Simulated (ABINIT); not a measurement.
# PtSe2 (P-3m1): changed settings of a GW run in ABINIT

What do changed inputs do to GW on PtSe2 (P-3m1)?

Program: ABINIT 10.8.3. Level of theory: PBE and many-body steps on it, plane waves. Results are calculated unless marked as measured.

### 1. Set-up

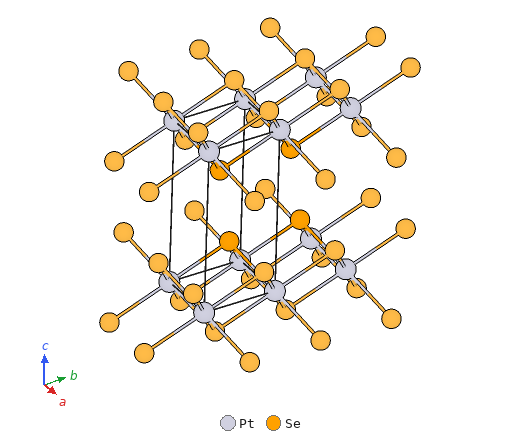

The starting structure, seen slightly off an axis (platinum light grey, selenium orange). 1×2×1 cells are drawn. Some periodic images of atoms are drawn too.

The cell and positions are those that the Materials Project relaxed with its own functionals (PBE, PBE+U or r2SCAN), kept fixed. Spin-orbit coupling is left out unless a step names it.

### 2. Screening, 3×3×2 mesh, 240 bands, screening to 190.5 eV

This step: ABINIT 10.8.3; RPA screening on PBE, plane waves, norm-conserving pseudopotentials.

The RPA dielectric matrix is built and inverted for each q.

The input, run.abi:

```
acell 3*1.0 Angstrom
rprim 
  3.717306547987 0.000000000003 0.000000000000
  -1.858653273996 3.219281904210 0.000000000000
  0.000000000000 0.000000000000 5.820074020000
ntypat 2
znucl 78 34
natom 3
typat 1 2 2
xred 
  0.000000000000 0.000000000000 0.000000000000
  0.666666666667 0.333333333333 0.774611840000
  0.333333333333 0.666666666667 0.225388160000
pp_dirpath "pseudos"
pseudos "Pt.upf, Se.upf"
ecut 48
ngkpt 3 3 2
nshiftk 1
shiftk 0 0 0
kptopt 1
chksymbreak 0
istwfk *1
occopt 1
irdwfk 1
optdriver 3
nband 240
ecuteps 7
inclvkb 2
awtr 1
symchi 1
indata_prefix "in"
outdata_prefix "out"
tmpdata_prefix "tmp"
```

Started as:

```bash
> OMP_NUM_THREADS=1 mpirun -n 8 abinit run.abi > log
```

Output:

```text
.Version 10.8.3 of ABINIT. v10.8.2 released Aug 2026.

 Symmetries : space group P-3 m 1 (#164); Bravais hP (primitive hexag.)
[... echo of the input left out ...]
== DATASET  1 ==================================================================
-   mpi_nproc: 8, omp_nthreads: 1 (-1 if OMP is not activated)

--- !DatasetInfo
iteration_state: {dtset: 1, }
dimensions: {natom: 3, nkpt: 6, mband: 240, nsppol: 1, nspinor: 1, nspden: 1, mpw: 7482, }
cutoff_energies: {ecut:  48.0, pawecutdg:  -1.0, }
electrons: {nelect:   6.60000000E+01, charge:   0.00000000E+00, occopt:   1.00000000E+00, tsmear:   1.00000000E-02, }

 SCREENING: Calculation of the susceptibility and dielectric matrices

 Based on a program developped by R.W. Godby, V. Olevano, G. Onida, and L. Reining.
 Incorporated in ABINIT by V. Olevano, G.-M. Rignanese, and M. Torrent.
.Using double precision arithmetic ; gwpc =  8

[... cell and pseudopotentials left out ...]
--------------------------------------------------------------------------------

 ==== K-mesh for the wavefunctions ====
 Number of points in the irreducible wedge :     6
[... list of points left out ...]
 Together with 12 symmetry operations and time-reversal symmetry
 yields    18 points in the full Brillouin Zone.

 ==== Q-mesh for the screening function ====
 Number of points in the irreducible wedge :     6
[... list of points left out ...]
 Together with 12 symmetry operations and time-reversal symmetry
 yields    18 points in the full Brillouin Zone.

 setmesh: FFT mesh size selected  =    27x   27x   48
          total number of points  =        34992

 vcoul_init : cutoff-mode = AUXILIARY_FUNCTION
 q-points for optical limit:   1
     1)      0.000010    0.000020    0.000030

- screening: taking advantage of time-reversal symmetry
- Maximum band index for partially occupied states nbvw = 33
- Remaining bands to be divided among processors   nbcw = 207
- Number of bands treated by each node ~25

 Number of electrons calculated from density =   66.0000; Expected =   66.0000
 average of density, n =  0.140421
 r_s =    1.1935
 omega_plasma =   36.1469 [eV]

 calculating chi0 at frequencies [eV] :
  1    0.000000E+00    0.000000E+00
  2    0.000000E+00    3.614692E+01

--------------------------------------------------------------------------------
  q-point number  1        q = ( 0.000000, 0.000000, 0.000000) [r.l.u.]
--------------------------------------------------------------------------------
[... chi0 elements left out ...]
 For q-point:  0.000010 0.000020 0.000030
  dielectric constant =  10.8906
  dielectric constant without local fields =  13.5470

  Average fulfillment of the sum rule on Im[epsilon] for q-point    1 :     56.55  [%]
[... wings left out ...]
  q-point number  2        q = ( 0.333333, 0.000000, 0.000000) [r.l.u.]
--------------------------------------------------------------------------------
[... chi0 elements left out ...]
  Average fulfillment of the sum rule on Im[epsilon] for q-point    2 :     59.47  [%]

 [... 4 further q-points ...]
```

Run time: 2.7 min. Hardware: 8 MPI ranks of Arm Neoverse N1, shared host; peak memory 2.7 GiB; 22 min of CPU time.

This step gave:

| Property | Result |
| --- | --- |
| ε∞ with local fields, on this mesh, along the program's q direction | 10.89 |
| the same without local fields | 13.55 |
| plasma frequency | 36.15 eV |
| plane waves in the screening matrix | 403 |

Local fields lower ε∞ by 20 %. On a Γ-centred mesh this coarse the value itself is usually too large, while a short band sum pulls it down.

### 3. Base

The self-energy is evaluated for the states that the input lists, and the levels follow from it, in one-shot runs by the linearised quasiparticle equation.

This step: G0W0 on PBE, plane waves, norm-conserving pseudopotentials.

run.abi: that of step 2 with these lines changed.

```diff
@@ -24,8 +24,19 @@
 irdwfk 1
-optdriver 3
+optdriver 4
 nband 240
+gwcalctyp 0
+ecutsigx 48
+symsigma 1
+nkptgw 3
+kptgw 
+  0.0000000000 0.0000000000 0.0000000000
+  0.3333333333 0.3333333333 0.0000000000
+  0.3333333333 0.0000000000 0.5000000000
+bdgw 
+  31 35
+  32 35
+  32 35
 ecuteps 7
-inclvkb 2
-awtr 1
-symchi 1
+irdscr 1
+ppmodel 1
 indata_prefix "in"
```

Output:

```text
.Version 10.8.3 of ABINIT. v10.8.2 released Aug 2026.

 Symmetries : space group P-3 m 1 (#164); Bravais hP (primitive hexag.)
[... echo of the input left out ...]
== DATASET  1 ==================================================================
-   mpi_nproc: 8, omp_nthreads: 1 (-1 if OMP is not activated)

--- !DatasetInfo
iteration_state: {dtset: 1, }
dimensions: {natom: 3, nkpt: 6, mband: 240, nsppol: 1, nspinor: 1, nspden: 1, mpw: 7482, }
cutoff_energies: {ecut:  48.0, pawecutdg:  -1.0, }
electrons: {nelect:   6.60000000E+01, charge:   0.00000000E+00, occopt:   1.00000000E+00, tsmear:   1.00000000E-02, }

 SIGMA: Calculation of the GW corrections

 Based on a program developped by R.W. Godby, V. Olevano, G. Onida, and L. Reining.
 Incorporated in ABINIT by V. Olevano, G.-M. Rignanese, and M. Torrent.
.Using double precision arithmetic ; gwpc =  8

[... cell and pseudopotentials left out ...]
--------------------------------------------------------------------------------

 ==== K-mesh for the wavefunctions ====
 Number of points in the irreducible wedge :     6
[... list of points left out ...]
 Together with 12 symmetry operations and time-reversal symmetry
 yields    18 points in the full Brillouin Zone.

 ==== Q-mesh for screening function ====
 Number of points in the irreducible wedge :     6
[... list of points left out ...]
 Together with 12 symmetry operations and time-reversal symmetry
 yields    18 points in the full Brillouin Zone.

 vcoul_init : cutoff-mode = AUXILIARY_FUNCTION
 q-points for optical limit:   1
     1)      0.000010    0.000020    0.000030
 setmesh: FFT mesh size selected  =    40x   40x   72
          total number of points  =       115200

 Number of electrons calculated from density =   66.0000; Expected =   66.0000
 average of density, n =  0.140421
 r_s =    1.1935
 omega_plasma =   36.1469 [eV]

 === KS Band Gaps ===
  >>>> For spin  1
   Minimum direct gap =   2.1068 [eV], located at k-point      :   0.3333  0.0000  0.5000
   Fundamental gap    =   0.7429 [eV], Top of valence bands at :   0.0000  0.0000  0.0000
                                       Bottom of conduction at :   0.3333  0.3333  0.0000
 SIGMA fundamental parameters:
 PLASMON POLE MODEL  1
 number of plane-waves for SigmaX                 7415
 number of plane-waves for SigmaC and W            403
 number of plane-waves for wavefunctions          7415
 number of bands                                   240
 number of independent spin polarizations            1
 number of spinorial components                      1
 number of k-points in IBZ                           6
 number of q-points in IBZ                           6
 number of symmetry operations                      12
 number of k-points in BZ                           18
 number of q-points in BZ                           18
 number of frequencies for dSigma/dE                 9
 frequency step for dSigma/dE [eV]                0.25
 number of omega for Sigma on real axis              0
 max omega for Sigma on real axis  [eV]           0.00
 zcut for avoiding poles [eV]                     0.10

 EPSILON^-1 parameters (SCR file):
 dimension of the eps^-1 matrix on file            403
 dimension of the eps^-1 matrix used               403
 number of plane-waves for wavefunctions          7415
 number of bands                                   240
 number of q-points in IBZ                           6
 number of frequencies                               2
 number of real frequencies                          1
 number of imag frequencies                          1

 matrix elements of self-energy operator (all in [eV])

 Perturbative Calculation

--- !SelfEnergy_ee
iteration_state: {dtset: 1, }
kpoint     : [   0.000,    0.000,    0.000, ]
spin       : 1
KS_gap     :    2.266
QP_gap     :    3.171
Delta_QP_KS:    0.905
data: !SigmaeeData |
     Band     E0 <VxcDFT>   SigX SigC(E0)      Z dSigC/dE  Sig(E)    E-E0       E
       31   6.421 -15.102 -16.685   1.084   0.801  -0.249 -15.501  -0.399   6.023
       32   6.421 -15.102 -16.685   1.084   0.801  -0.249 -15.501  -0.399   6.023
       33   6.958 -14.762 -15.735   0.567   0.799  -0.252 -15.086  -0.324   6.634
       34   9.224 -17.563 -13.929  -2.905   0.797  -0.255 -16.982   0.581   9.805
       35   9.224 -17.563 -13.929  -2.905   0.797  -0.255 -16.982   0.581   9.805

--- !SelfEnergy_ee
iteration_state: {dtset: 1, }
kpoint     : [   0.333,    0.333,    0.000, ]
spin       : 1
KS_gap     :    2.129
QP_gap     :    2.773
Delta_QP_KS:    0.643
data: !SigmaeeData |
     Band     E0 <VxcDFT>   SigX SigC(E0)      Z dSigC/dE  Sig(E)    E-E0       E
       32   5.572 -18.084 -21.248   2.956   0.792  -0.262 -18.248  -0.165   5.407
[...]
--- !SelfEnergy_ee
iteration_state: {dtset: 1, }
kpoint     : [   0.333,    0.000,    0.500, ]
spin       : 1
KS_gap     :    2.107
QP_gap     :    2.890
Delta_QP_KS:    0.784
data: !SigmaeeData |
     Band     E0 <VxcDFT>   SigX SigC(E0)      Z dSigC/dE  Sig(E)    E-E0       E
[...]
33   6.004 -15.784 -17.923   1.756   0.796  -0.256 -16.089  -0.305   5.699
       34   8.111 -17.172 -13.687  -2.888   0.801  -0.248 -16.694   0.478   8.589
       35   8.791 -17.047 -13.315  -3.053   0.798  -0.253 -16.505   0.542   9.333

== END DATASET(S) ==============================================================
================================================================================

 -outvars: echo values of variables after computation  --------
           etotal      0.0000000000E+00
            nband         240
             nkpt           6
          spgroup         164
 [... the other variables as echoed above ...]

 Calculation completed.
```

The job ended after 53 s (8 MPI ranks; peak memory 2.1 GiB; 7 min of CPU time).

Numbers from this step:

- G0W0 gap on the points computed: 1.546 eV
- starting gap on the mesh: 0.7429 eV
- k of the valence top: 0, 0, 0
- k of the conduction bottom: 0.3333, 0.3333, 0
- Z at the valence top: 0.799
- Z at the conduction bottom: 0.802
- least direct G0W0 gap on the computed points: 2.773 eV

The gap on the mesh goes from 0.74 eV to 1.55 eV, a correction of +0.80 eV.

### 4. Coulomb singularity

run.abi: that of step 3 with these lines changed.

```diff
@@ -41,2 +41,3 @@
 ppmodel 1
+gw_icutcoul 0
 indata_prefix "in"
```

Output:

```text
.Version 10.8.3 of ABINIT. v10.8.2 released Aug 2026.

 Symmetries : space group P-3 m 1 (#164); Bravais hP (primitive hexag.)
[... echo of the input left out ...]
== DATASET  1 ==================================================================
-   mpi_nproc: 8, omp_nthreads: 1 (-1 if OMP is not activated)

--- !DatasetInfo
iteration_state: {dtset: 1, }
dimensions: {natom: 3, nkpt: 6, mband: 240, nsppol: 1, nspinor: 1, nspden: 1, mpw: 7482, }
cutoff_energies: {ecut:  48.0, pawecutdg:  -1.0, }
electrons: {nelect:   6.60000000E+01, charge:   0.00000000E+00, occopt:   1.00000000E+00, tsmear:   1.00000000E-02, }

 SIGMA: Calculation of the GW corrections

 Based on a program developped by R.W. Godby, V. Olevano, G. Onida, and L. Reining.
 Incorporated in ABINIT by V. Olevano, G.-M. Rignanese, and M. Torrent.
.Using double precision arithmetic ; gwpc =  8

[... cell and pseudopotentials left out ...]
--------------------------------------------------------------------------------

 ==== K-mesh for the wavefunctions ====
 Number of points in the irreducible wedge :     6
[... list of points left out ...]
 Together with 12 symmetry operations and time-reversal symmetry
 yields    18 points in the full Brillouin Zone.

 ==== Q-mesh for screening function ====
 Number of points in the irreducible wedge :     6
[... list of points left out ...]
 Together with 12 symmetry operations and time-reversal symmetry
 yields    18 points in the full Brillouin Zone.

 === Spherical cutoff ===

  Cutoff radius .........    12.6405 [Bohr]
  Volume of the sphere ..    8460.29 [Bohr^3]
 q-points for optical limit:   1
     1)      0.000010    0.000020    0.000030
 setmesh: FFT mesh size selected  =    40x   40x   72
          total number of points  =       115200

[...]
number of plane-waves for wavefunctions          7415
 number of bands                                   240
 number of q-points in IBZ                           6
 number of frequencies                               2
 number of real frequencies                          1
 number of imag frequencies                          1

 matrix elements of self-energy operator (all in [eV])

 Perturbative Calculation

--- !SelfEnergy_ee
iteration_state: {dtset: 1, }
kpoint     : [   0.000,    0.000,    0.000, ]
spin       : 1
KS_gap     :    2.266
QP_gap     :    3.156
Delta_QP_KS:    0.890
data: !SigmaeeData |
     Band     E0 <VxcDFT>   SigX SigC(E0)      Z dSigC/dE  Sig(E)    E-E0       E
       31   6.421 -15.102 -16.851   1.115   0.801  -0.248 -15.610  -0.508   5.914
       32   6.421 -15.102 -16.851   1.115   0.801  -0.248 -15.610  -0.508   5.914
       33   6.958 -14.762 -15.715   0.468   0.800  -0.249 -15.151  -0.389   6.569
[...]
--- !SelfEnergy_ee
iteration_state: {dtset: 1, }
kpoint     : [   0.333,    0.333,    0.000, ]
spin       : 1
KS_gap     :    2.129
QP_gap     :    2.822
Delta_QP_KS:    0.693
data: !SigmaeeData |
     Band     E0 <VxcDFT>   SigX SigC(E0)      Z dSigC/dE  Sig(E)    E-E0       E
[...]
--- !SelfEnergy_ee
iteration_state: {dtset: 1, }
kpoint     : [   0.333,    0.000,    0.500, ]
spin       : 1
KS_gap     :    2.107
QP_gap     :    2.881
Delta_QP_KS:    0.774
data: !SigmaeeData |
     Band     E0 <VxcDFT>   SigX SigC(E0)      Z dSigC/dE  Sig(E)    E-E0       E
[...]
34   8.111 -17.172 -13.922  -2.819   0.802  -0.246 -16.827   0.346   8.457
       35   8.791 -17.047 -13.507  -2.984   0.800  -0.250 -16.602   0.445   9.236

== END DATASET(S) ==============================================================
================================================================================

 -outvars: echo values of variables after computation  --------
           etotal      0.0000000000E+00
            nband         240
             nkpt           6
          spgroup         164
 [... the other variables as echoed above ...]

 Calculation completed.
```

It took 53 s on 8 MPI ranks; peak memory 2.1 GiB.

This step gave:

```yaml
g0w0_gap_on_the_points_computed: 1.473 eV
starting_gap_on_the_mesh: 0.7429 eV
k_of_the_valence_top: 0, 0, 0
k_of_the_conduction_bottom: 0.3333, 0.3333, 0
z_at_the_valence_top: 0.8
z_at_the_conduction_bottom: 0.804
least_direct_g0w0_gap_on_the_computed_points: 2.823 eV
```

Against G0W0 in ABINIT (3×3×2 mesh, 240 bands, screening to 190.5 eV, Godby-Needs plasmon pole), the gap moves by −0.073 eV.

### 5. The runs together

Times are wall times on 8 MPI ranks of Arm Neoverse N1, shared host, good to a factor of about two. A run's time includes the screening step that it read.

```csv
run,mesh,bands,screening cutoff (eV),DFT gap (eV),gap on the mesh (eV),direct (eV),ε∞ used,time
base,3×3×2,240,190.5,0.743,1.546,2.773,10.89,3.6 min
Coulomb singularity,3×3×2,240,190.5,0.743,1.473,2.823,10.89,3.6 min
```

### 6. What came out

```json
{"base": "1.546 eV", "Coulomb singularity": "1.473 eV", "known limits": "not at the basis limit; no spin polarisation; d states lean on the start; no spin-orbit coupling; coarse k mesh"}
```

What this shows: Coulomb singularity: −0.073 eV against base (keys changed: gw_icutcoul). Bands and cutoff are finite, so the gap is not at the basis limit. The miss can reach some tenths of an eV and take either sign; the mesh is an error of its own. In the G0W0 runs levels were corrected at 3 k points alone, so a gap called «on the mesh» is the least over those, and an edge elsewhere would be missed. The 3×3×2 mesh is coarse for this cell, which bears on the long-range parts of exchange and screening. The runs have no spin polarisation. For a closed low-spin shell that is the natural state; where a d or f shell is open it is a constraint, and the gap is then not the crystal's own. With d states at the gap, one-shot GW leans hard on its start. The many-body steps are scalar-relativistic: spin-orbit coupling is not in them.

[Paths, hosts, dates, memory and timing lines, banners, echoed tables and standing remarks are left out of the program output.]

[Logs are printed without paths, hosts, clocks, repeated set-up lines and the standing remarks that a program may print on its own settings, such as how far it seeks lower states.]

[Runs of the session that timed out or met a known fault of the program may be left out.]

[Hosts, paths, dates, database ids (printed as entryN), source tags and the programs' standing remarks are cut or masked in the printed files.]

[G0W0 gaps are taken among the corrected bands and points alone; a level outside them can change the order at an edge.]

[Where the unnamed code stands beside ABINIT at settings called matched, ABINIT's density can come from a denser mesh and the files from another edition; pairs whose starting gaps differed by over 0.03 eV were left out, so agreement reads better than it is.]
